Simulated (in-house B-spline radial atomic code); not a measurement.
# Te⁷⁺: excited configurations

How much energy does it take to promote electrons of Te⁷⁺ to other shells? Each configuration is solved by itself and compared with the reference.

The numbers are computed with in-house B-spline radial atomic code version 1 (Dirac-Hartree-Fock, average of configuration, Fermi nucleus, basis-set limit), except any that are marked as measured or tabulated.

## (1) The system

```
element       : tellurium (Z = 52)
charge        : +7
electrons     : 45
configuration : [Kr] 4d9
Hamiltonian   : Dirac-Coulomb
nucleus       : Fermi, rms radius 4.742 fm
```

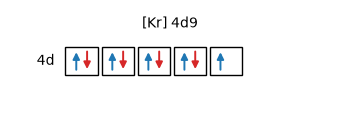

The shells outside the core, filled by Hund's rule for the drawing.

The boxes draw the filling by Hund's rule, which heavy ions in jj coupling don't follow; these runs average over all states of the configuration.

The run's settings:

```ini
Z = 52
electrons = 45.0
configuration = [Kr] 4d9
hamiltonian = dirac
method = hf
spin_polarised = False
nucleus = fermi
rms_radius = 4.7423
mass_number = 130
atomic_mass = 129.906222745
speed_of_light = 137.035999084
```

This reference run was done before. Its total energy is -6781.315569 hartree, and its levels are (the highest eight at most):

```
orbital  occupation  energy (eV)  <r> (bohr)
  3p3/2           4      -947.27      0.3221
  3d3/2           4      -709.59      0.2938
  3d5/2           6      -698.70      0.2973
  4s1/2           2      -288.72      0.7609
  4p1/2           2      -239.20      0.7939
  4p3/2           4      -228.83      0.8183
  4d3/2         3.6      -148.33      0.9156
  4d5/2         5.4      -146.67      0.9254
```

## (2) Configuration [Ar] 3d9 4s2 4p6 4d9 6s1

Settings: those of step 1 with these lines changed.

```diff
@@ -2,3 +2,3 @@
 electrons = 45.0
-configuration = [Kr] 4d9
+configuration = [Ar] 3d9 4s2 4p6 4d9 6s1
 hamiltonian = dirac
```

Results of the run (chosen fields of its result record, rounded):

```text
{
  "status": "converged",
  "scf [iteration, energy, orbital gradient]": [
    [1, -6728.59111926, 1.24],
    [2, -6752.63543456, 1.35],
    [3, -6757.51099327, 0.367],
    [4, -6757.9742502, 0.131],
    [5, -6758.04698676, 0.0474],
    [6, -6758.05215829, 0.01],
    [7, -6758.05268285, 0.00349],
    [8, -6758.05273084, 0.000313],
    [9, -6758.05273218, 8.59e-05],
    [10, -6758.0527323, 1.61e-05],
    [11, -6758.0527323, 4.46e-06],
    [12, -6758.0527323, 1.08e-06],
    [13, -6758.0527323, 3.43e-07]
  ],
  "energy [hartree]": {"total": -6758.0527323, "kinetic": 7149.65942869, "nuclear": -16207.8254281, "coulomb": 2465.84031392, "exact_exchange": -165.727046849},
  "breit [hartree]": {"gaunt": 5.62781, "retardation": -0.5783302, "frequency_dependence": -0.05303181},
  "qed [hartree]": {"self_energy": 3.839564, "uehling": -0.5160643, "wichmann_kroll": 0.01142935},
  "recoil [hartree]": 0.01937378,
  "total_with_corrections [hartree]": -6749.7019811,
  "orbitals [hartree, bohr; first row names the columns]": [
    ["name", "occ", "eps", "<r>"],
    ["1s1/2", 2.0, -1181.7148, 0.027806],
    ["2s1/2", 2.0, -189.63811, 0.1192],
    ["2p1/2", 2.0, -177.54929, 0.10085],
    ["2p3/2", 4.0, -167.41575, 0.10638],
    ["3s1/2", 2.0, -43.265096, 0.31817],
    ["3p1/2", 2.0, -38.252102, 0.30877],
    ["3p3/2", 4.0, -36.279199, 0.31962],
    ["3d3/2", 3.6, -26.67693, 0.28329],
    ["3d5/2", 5.4, -26.278108, 0.28684],
    ["4s1/2", 2.0, -11.370015, 0.74573],
    ["4p1/2", 2.0, -9.5192194, 0.77472],
    ["4p3/2", 4.0, -9.1153217, 0.79793],
    ["4d3/2", 3.6, -7.1707351, 0.88358],
    ["4d5/2", 5.4, -7.0934305, 0.89236],
    ["6s1/2", 1.0, -2.0232009, 3.0161]
  ],
  "sum_r [bohr^k]": {"-1": 311.6927, "1": 23.27072, "2": 25.61946},
  "energy_minus_base [hartree]": 23.2628363,
  "energy_minus_base_with_corrections [hartree]": 23.2524312
}
```

Wall time 1.1 s (1 thread, shared host).

energy_minus_base is the energy less that of the reference run.

## (3) [Kr] 4d8 6p1

Settings: those of step 2 with these lines changed.

```diff
@@ -2,3 +2,3 @@
 electrons = 45.0
-configuration = [Ar] 3d9 4s2 4p6 4d9 6s1
+configuration = [Kr] 4d8 6p1
 hamiltonian = dirac
```

From the record:

```text
{
  "status": "converged",
  "scf [iteration, energy, orbital gradient]": [
    [1, -6754.71921589, 1.13],
    [2, -6774.12674115, 0.464],
    [3, -6777.38208812, 0.151],
    [4, -6777.7059902, 0.0492],
    [5, -6777.73716228, 0.0161],
    [6, -6777.74215966, 0.00166],
    [7, -6777.74218489, 6.94e-05],
    [8, -6777.74218492, 5.77e-06],
    [9, -6777.74218492, 5.35e-07],
    [10, -6777.74218492, 1.4e-08]
  ],
  "energy [hartree]": {"total": -6777.74218492, "kinetic": 7168.7687339, "nuclear": -16279.6689325, "coulomb": 2501.740181, "exact_exchange": -168.582167297},
  "breit [hartree]": {"gaunt": 5.642728, "retardation": -0.5796708, "frequency_dependence": -0.05292338},
  "qed [hartree]": {"self_energy": 3.836542, "uehling": -0.5157198, "wichmann_kroll": 0.01142174},
  "recoil [hartree]": 0.01936092,
  "total_with_corrections [hartree]": -6769.38044687,
  "orbitals [hartree, bohr; first row names the columns]": [
    ["name", "occ", "eps", "<r>"],
    ["1s1/2", 2.0, -1180.2813, 0.027805],
    ["2s1/2", 2.0, -188.20041, 0.11926],
    ["2p1/2", 2.0, -176.10613, 0.10091],
    ["2p3/2", 4.0, -165.97704, 0.10644],
    ["3s1/2", 2.0, -42.390854, 0.32001],
    ["3p1/2", 2.0, -37.381477, 0.31088],
    ["3p3/2", 4.0, -35.437951, 0.3219],
    ["3d3/2", 4.0, -26.702615, 0.29365],
    ["3d5/2", 6.0, -26.302135, 0.29719],
    ["4s1/2", 2.0, -11.13662, 0.75572],
    ["4p1/2", 2.0, -9.2945095, 0.78668],
    ["4p3/2", 4.0, -8.9062057, 0.81027],
    ["4d3/2", 3.2, -5.9517492, 0.89754],
    ["4d5/2", 4.8, -5.8885024, 0.90656],
    ["6p1/2", 0.33333, -1.8027638, 3.2686],
    ["6p3/2", 0.66667, -1.7733247, 3.3243]
  ],
  "sum_r [bohr^k]": {"-1": 313.0743, "1": 23.28404, "2": 27.43117},
  "energy_minus_base [hartree]": 3.57338367,
  "energy_minus_base_with_corrections [hartree]": 3.57396539
}
```

Run time: 0.85 s. Hardware: 1 thread, shared host.

## (4) Configuration [Kr] 4d8 8g1

Settings: those of step 3 with these lines changed.

```diff
@@ -2,3 +2,3 @@
 electrons = 45.0
-configuration = [Kr] 4d8 6p1
+configuration = [Kr] 4d8 8g1
 hamiltonian = dirac
```

From the record:

```text
{
  "status": "converged",
  "scf [iteration, energy, orbital gradient]": [
    [1, -6753.19311135, 1.13],
    [2, -6773.04852388, 0.43],
    [3, -6776.1132068, 0.143],
    [4, -6776.42642557, 0.0488],
    [5, -6776.45870382, 0.0158],
    [6, -6776.4633292, 0.00159],
    [7, -6776.46335302, 5.22e-05],
    [8, -6776.46335306, 4.32e-06],
    [9, -6776.46335306, 4.74e-07]
  ],
  "energy [hartree]": {"total": -6776.46335306, "kinetic": 7167.46027094, "nuclear": -16266.8550955, "coulomb": 2491.47977121, "exact_exchange": -168.548299715},
  "breit [hartree]": {"gaunt": 5.641893, "retardation": -0.5795288, "frequency_dependence": -0.05290779},
  "qed [hartree]": {"self_energy": 3.836537, "uehling": -0.515723, "wichmann_kroll": 0.0114218},
  "recoil [hartree]": 0.01935805,
  "total_with_corrections [hartree]": -6768.1023033,
  "orbitals [hartree, bohr; first row names the columns]": [
    ["name", "occ", "eps", "<r>"],
    ["1s1/2", 2.0, -1180.5265, 0.027805],
    ["2s1/2", 2.0, -188.44034, 0.11926],
    ["2p1/2", 2.0, -176.34661, 0.10091],
    ["2p3/2", 4.0, -166.2173, 0.10644],
    ["3s1/2", 2.0, -42.625878, 0.31999],
    ["3p1/2", 2.0, -37.616328, 0.31087],
    ["3p3/2", 4.0, -35.6726, 0.32189],
    ["3d3/2", 4.0, -26.938509, 0.29363],
    ["3d5/2", 6.0, -26.537969, 0.29716],
    ["4s1/2", 2.0, -11.362003, 0.75542],
    ["4p1/2", 2.0, -9.5188676, 0.78629],
    ["4p3/2", 4.0, -9.1300555, 0.80982],
    ["4d3/2", 3.2, -6.1747083, 0.89611],
    ["4d5/2", 4.8, -6.1112774, 0.90507],
    ["8g7/2", 0.44444, -0.50396569, 10.627],
    ["8g9/2", 0.55556, -0.50399156, 10.626]
  ],
  "sum_r [bohr^k]": {"-1": 312.8279, "1": 30.58971, "2": 143.0736},
  "energy_minus_base [hartree]": 4.85221553,
  "energy_minus_base_with_corrections [hartree]": 4.85210896
}
```

Wall time 1.1 s (1 thread, shared host).

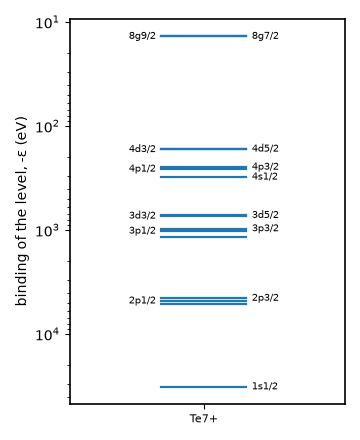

Orbital energies of this run on a logarithmic scale.

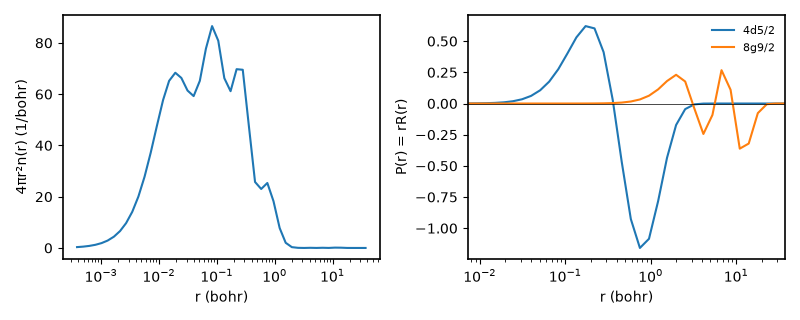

Radial density (left) and the radial functions of 4d5/2, 8g9/2 (right).

On the record's full grid the radial density has clear maxima near r = 0.019, 0.083, 0.22, 0.75, 4.1, 6.7, 11 bohr.

X-ray form factor of the spherical density:

```
sinθ/λ (1/Å)  f (electrons)
           0         45.000
         0.1         42.974
         0.2         39.933
         0.3         35.838
         0.4         31.480
         0.6         24.276
         0.8         19.807
           1         16.995
         1.4         12.688
         1.8          9.197
         2.5          5.983
           4          3.788
           6          1.986
```

## (5) [Ar] 3d9 4s2 4p6 4d9 8g1

Settings: those of step 4 with these lines changed.

```diff
@@ -2,3 +2,3 @@
 electrons = 45.0
-configuration = [Kr] 4d8 8g1
+configuration = [Ar] 3d9 4s2 4p6 4d9 8g1
 hamiltonian = dirac
```

From the record:

```text
{
  "status": "converged",
  "scf [iteration, energy, orbital gradient]": [
    [1, -6726.77242932, 1.24],
    [2, -6751.18854384, 1.36],
    [3, -6755.99299197, 0.369],
    [4, -6756.4540627, 0.133],
    [5, -6756.52827373, 0.0479],
    [6, -6756.53332518, 0.0103],
    [7, -6756.53385917, 0.00347],
    [8, -6756.53390707, 0.000306],
    [9, -6756.53390839, 8.78e-05],
    [10, -6756.5339085, 1.49e-05],
    [11, -6756.53390851, 4.1e-06],
    [12, -6756.53390851, 9.51e-07],
    [13, -6756.53390851, 3.28e-07]
  ],
  "energy [hartree]": {"total": -6756.53390851, "kinetic": 7148.04714296, "nuclear": -16193.2534441, "coulomb": 2454.35919921, "exact_exchange": -165.686806544},
  "breit [hartree]": {"gaunt": 5.627169, "retardation": -0.578273, "frequency_dependence": -0.05304165},
  "qed [hartree]": {"self_energy": 3.838894, "uehling": -0.5159804, "wichmann_kroll": 0.01142752},
  "recoil [hartree]": 0.01936858,
  "total_with_corrections [hartree]": -6748.18434506,
  "orbitals [hartree, bohr; first row names the columns]": [
    ["name", "occ", "eps", "<r>"],
    ["1s1/2", 2.0, -1181.987, 0.027806],
    ["2s1/2", 2.0, -189.90449, 0.1192],
    ["2p1/2", 2.0, -177.81752, 0.10085],
    ["2p3/2", 4.0, -167.6838, 0.10638],
    ["3s1/2", 2.0, -43.526479, 0.31817],
    ["3p1/2", 2.0, -38.515435, 0.30876],
    ["3p3/2", 4.0, -36.542342, 0.3196],
    ["3d3/2", 3.6, -26.935995, 0.2832],
    ["3d5/2", 5.4, -26.537009, 0.28675],
    ["4s1/2", 2.0, -11.620606, 0.74563],
    ["4p1/2", 2.0, -9.7723041, 0.77416],
    ["4p3/2", 4.0, -9.3678278, 0.79727],
    ["4d3/2", 3.6, -7.4269642, 0.88217],
    ["4d5/2", 5.4, -7.3495444, 0.89089],
    ["8g7/2", 0.44444, -0.50391799, 10.628],
    ["8g9/2", 0.55556, -0.5039445, 10.627]
  ],
  "sum_r [bohr^k]": {"-1": 311.4125, "1": 30.86448, "2": 143.3464},
  "energy_minus_base [hartree]": 24.7816601,
  "energy_minus_base_with_corrections [hartree]": 24.7700672
}
```

Run time: 1.4 s. Hardware: 1 thread, shared host.

(Part 1 of 2 ends here.)
